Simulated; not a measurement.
# In_i in ZnIn₂S₄ by LDA and PBEsol

An In interstitial, placed in a void with 4 neighbours (In_i) in ZnIn₂S₄ (Fd3̄m), in a supercell of 56 atoms, run with LDA and with PBEsol, both on PBEsol geometries. Chemical potentials are those of the pure elements in each functional. For In this is the In-rich limit, where the defect costs the least; other conditions shift all charge states alike. Each panel has its own valence edge at zero. The table lists the levels that lie inside the gap in both.

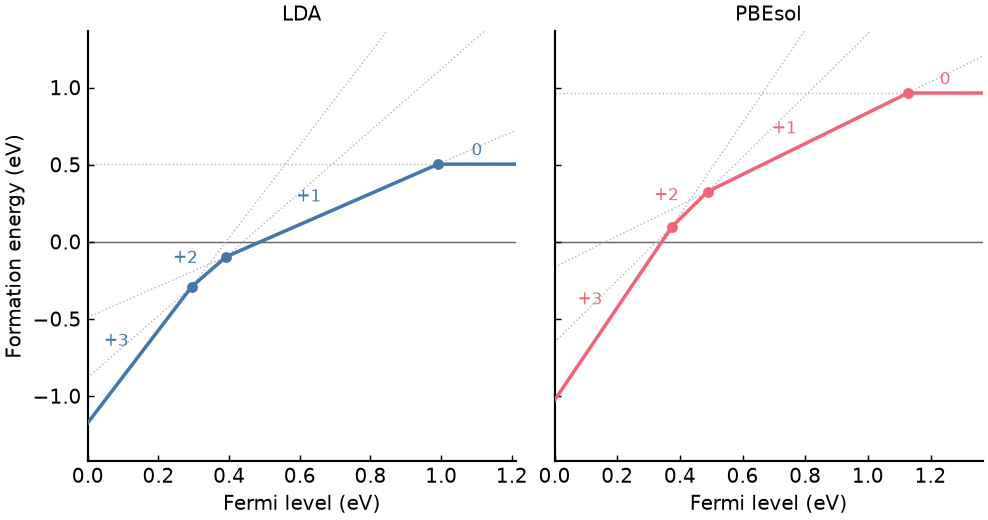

| level above the valence edge (eV) | LDA | PBEsol |
| --- | --- | --- |
| ε(+3/+2) | 0.29 | 0.38 |
| ε(+2/+1) | 0.39 | 0.49 |
| ε(+1/0) | 0.99 | 1.13 |
| gap | 1.21 | 1.37 |

The gap opens from 1.21 eV in LDA to 1.37 eV in PBEsol. Through the gap the lowest state goes +3 → +2 → +1 → 0 in both. Of the levels inside both gaps, counted from each one's valence edge, ε(+1/0) moves the most, up by 0.14 eV. Under these conditions the neutral defect costs 0.50 eV in LDA and 0.96 eV in PBEsol. Charge states from +3 to 0 were run. Only this site was run; in some charge states another one may be lower. Where a line runs below zero the crystal would take up the defect until the Fermi level has moved. Dotted lines continue the other charge states. Whether ZnIn₂S₄ takes this structure at room conditions isn't tested here.

Unless a measurement is named, the values are calculated.

Wall times in the study that this comes from, which may hold more runs than are used here, all on 4 threads of Intel Xeon Platinum 8488C (Sapphire Rapids), shared host:

| run | level | formula | atoms | charge | k-mesh | cutoff | runs | wall time |
| --- | --- | --- | --- | --- | --- | --- | --- | --- |
| cell relaxation | PBEsol | ZnIn2S4 | 14 | 0 | 5×5×5 | 420 eV | 1 | 16 s |
| DFPT phonons | PBEsol | ZnIn2S4 | 14 | 0 | 4×4×4 | 420 eV | 1 | 2.8 min |
| relaxation of atoms | PBEsol, spin-polarised | Zn8In17S32 | 57 | 0 to +2 | 1×1×1 | 420 eV | 2 | 56 to 62 s each |
| relaxation of atoms | PBEsol | Zn8In17S32 | 57 | +1 to +3 | 1×1×1 | 420 eV | 2 | 28 to 36 s each |
| relaxation of atoms | PBEsol | ZnIn2S4 | 56 | 0 | 1×1×1 | 420 eV | 1 | 16 s |
| SCF and fields at the nuclei, from a saved state | PBEsol, spin-polarised | Zn8In17S32 | 57 | 0 to +2 | 1×1×1 | 420 eV | 2 | 17 to 19 s each |
| SCF, from a saved state | PBEsol | Zn8In17S32 | 57 | +1 to +3 | 1×1×1 | 420 eV | 2 | 5.7 to 6.2 s each |
| SCF | PBEsol | ZnIn2S4 | 56 | 0 | 1×1×1 | 420 eV | 1 | 12 s |
| place-levels (post-processing) | PBEsol | Zn8In17S32 | 57 | 0 | – | – | 1 | 0.37 s |
| SCF and fields at the nuclei | LDA, spin-polarised | Zn8In17S32 | 57 | 0 to +2 | 1×1×1 | 420 eV | 2 | 26 to 27 s each |
| SCF | LDA | Zn8In17S32 | 57 | +1 to +3 | 1×1×1 | 420 eV | 2 | 11 s each |
| SCF | LDA | ZnIn2S4 | 56 | 0 | 1×1×1 | 420 eV | 1 | 12 s |
| place-levels (post-processing) | LDA | Zn8In17S32 | 57 | 0 | – | – | 1 | 0.39 s |

Each time is that of one step. Some steps read the files of earlier runs, which need not all be listed here.
